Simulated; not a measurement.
# Heat capacity of MgSe from its phonons

MgSe (space group Fm3̄m, No. 225); a = 5.508 Å. The phonons behind the curve were computed with PBE by linear response on a 4 × 4 × 4 mesh of wavevectors (a plane-wave cutoff of 420 eV and 12 × 12 × 12 k-points), at the computed lattice constants.

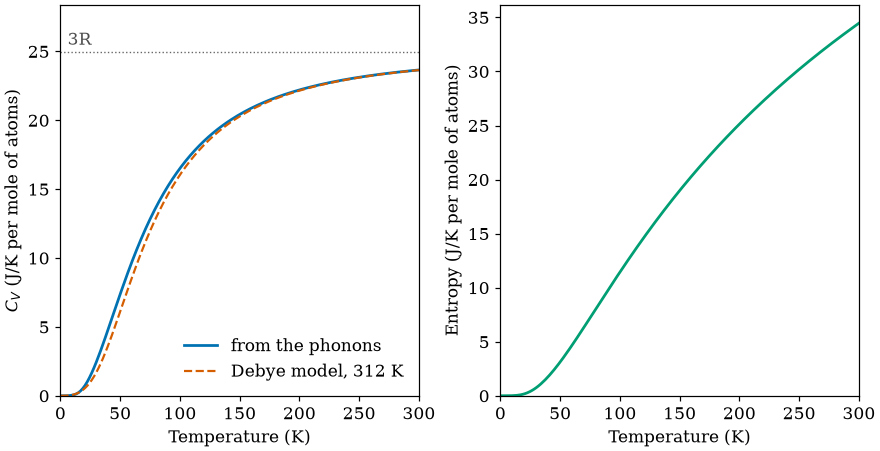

At 300 K the heat capacity is 23.7 J/K per mole of atoms, 95 % of the classical 3R = 24.9. It passes half of the classical value at 73 K. The highest phonon frequency is 320 cm⁻¹, which corresponds to 461 K: far below that temperature the stiffest modes are hardly excited. The dashed line is a Debye model with 312 K, taken from the second moment of the spectrum. It departs most near 49 K, where it is 1.3 J/K lower than the sum over the computed modes. The vibrational entropy at 300 K is 34.4 J/K per mole of atoms. All of this is harmonic, at constant volume.

Measured cost: 3.5 min on 4 threads of Arm Neoverse V2, shared host (DFPT phonons, PBE, MgSe, 2 atoms, k-mesh 12×12×12, cutoff 420 eV, q-mesh 4×4×4).
